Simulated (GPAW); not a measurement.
# X-ray absorption near the O K edge of BaTiO₃

BaTiO₃ in the tetragonal space group P4/mmm, with a = 4.000 Å and c = 4.018 Å. Nearest to the absorbing atom are two Ti at 2.00 Å. GPAW gave the spectrum, with PBE and dipole transitions into the empty bands. One of the 10 atoms of the repeated cell carries a full core hole. Each line is drawn as a Gaussian of 0.9 eV full width that widens to 3.5 eV at 25 eV.

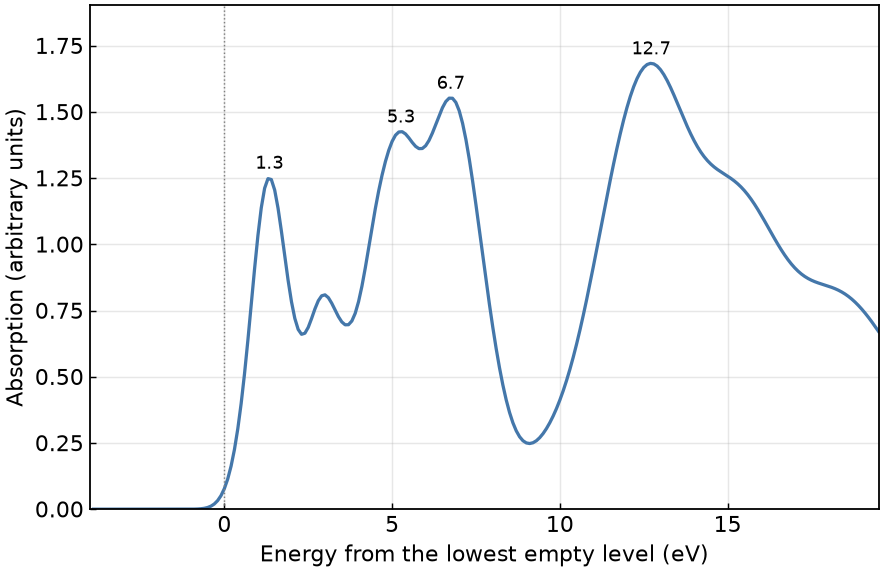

The curve maps the empty p states around the O atom, as the electron comes from a 1s level. The strongest maximum lies 12.7 eV above the lowest empty level; further maxima stand at 1.3 eV, 3.0 eV, 5.3 eV and 6.7 eV. The maximum at 1.3 eV comes from O 2p character mixed into the empty d states of the Ti neighbours, which lie lowest in such a compound. With holes 5.7 Å apart the shape may not be converged with the size of the cell. This is one of two inequivalent O sites, and a measured spectrum would be the sum over all.

Values given without a source come from calculations.

Wall times of the underlying runs (GPAW, PBE, BaTiO3, cutoff 500 eV), all on 4 MPI ranks of Arm Neoverse V2, shared host:

| run | atoms | k-mesh | spectrum's k-mesh | empty bands | core hole | wall time |
| --- | --- | --- | --- | --- | --- | --- |
| SCF | 5 | 6×6×6 | – | – | – | 15 s |
| core-level spectrum | 10 | 5×5×5 | 6×6×6 | 90 | FCH | 3.4 min |
